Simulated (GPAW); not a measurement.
# AlGaP₂: electron bands

AlGaP₂ (space group P4̄m2, No. 115), with a = 3.865 Å and c = 5.456 Å. The plot shows bands taken from an LDA calculation by GPAW (a plane-wave cutoff of 450 eV). Dots are the computed points. Zero is the top of the valence band.

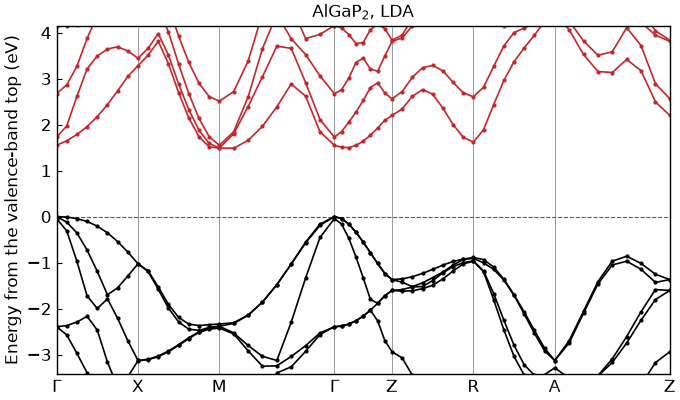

Along this path the valence-band top lies at Γ and the conduction-band bottom between M and Γ (about 12 % of the way from M). That makes an indirect gap of 1.49 eV. Vertical transitions start at 1.55 eV, at Γ. Another minimum, between Γ and Z (about 25 % of the way from Γ), lies only 12 meV higher. LDA as a rule gives too small a gap, so the measured one is probably larger. The structure is taken as given: this run doesn't tell whether it is the form that the compound takes at room conditions.

| point | highest filled (eV) | lowest empty (eV) | difference (eV) |
| --- | --- | --- | --- |
| Γ | 0.00 | 1.55 | 1.55 |
| X | −1.02 | 3.28 | 4.30 |
| M | −2.34 | 1.49 | 3.83 |
| Z | −1.37 | 2.20 | 3.57 |
| R | −0.89 | 1.62 | 2.51 |
| A | −3.13 | 4.41 | 7.54 |

Some of these levels lie outside the frame of the plot.

Measured cost of this study's runs, whether or not they are used above (GPAW, LDA, AlGaP2, 4 atoms, cutoff 450 eV), all on 4 MPI ranks of Arm Neoverse V1, shared host:

| run | k-mesh | wall time |
| --- | --- | --- |
| SCF | 6×6×4 | 6 s |
| bands | – | 10 s |

Each time is that of one step. Some steps read the files of earlier runs, which need not all be listed here.
